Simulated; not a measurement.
# Reflectivity of Nb₃Sn

Nb₃Sn in the cubic space group Pm3̄n, a = 5.282 Å. The run used r²SCAN, from independent transitions between the bands, on a mesh of 6 × 6 × 6 k-points. The carriers enter as a Drude term with a damping of 0.05 eV, which is set by hand.

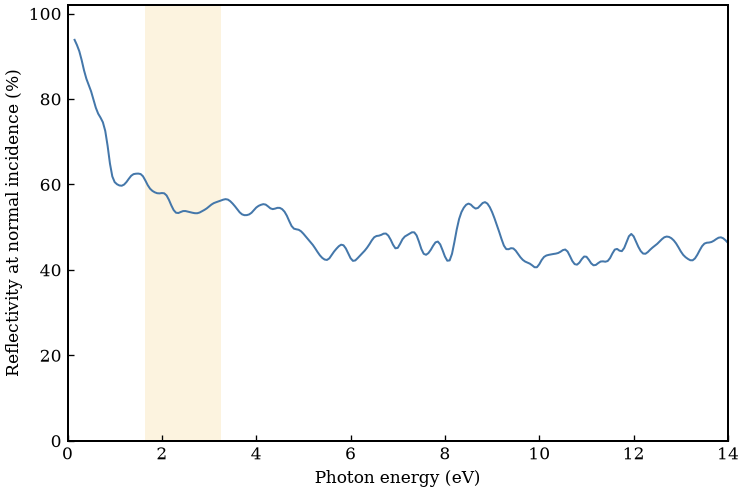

At 0.5 eV the metal reflects 82 % of the light. Within the visible range (shaded) the value runs between 53 and 61 %. Reflectivity falls under one half at 4.8 eV. The carriers alone would have a plasma energy of 3.6 eV; transitions between bands shape the curve as well.

Local fields are left out. Spin–orbit coupling, sizeable for Sn, isn't included.

Unless a measurement is named, the values are calculated.

The run (SCF and optical response, r2SCAN, Nb3Sn, 8 atoms, k-mesh 5×5×5, cutoff 500 eV, dense mesh 6×6×6) took 3.5 min on 4 threads of Intel Xeon at 2.50GHz (Skylake/Cascade Lake), shared host.
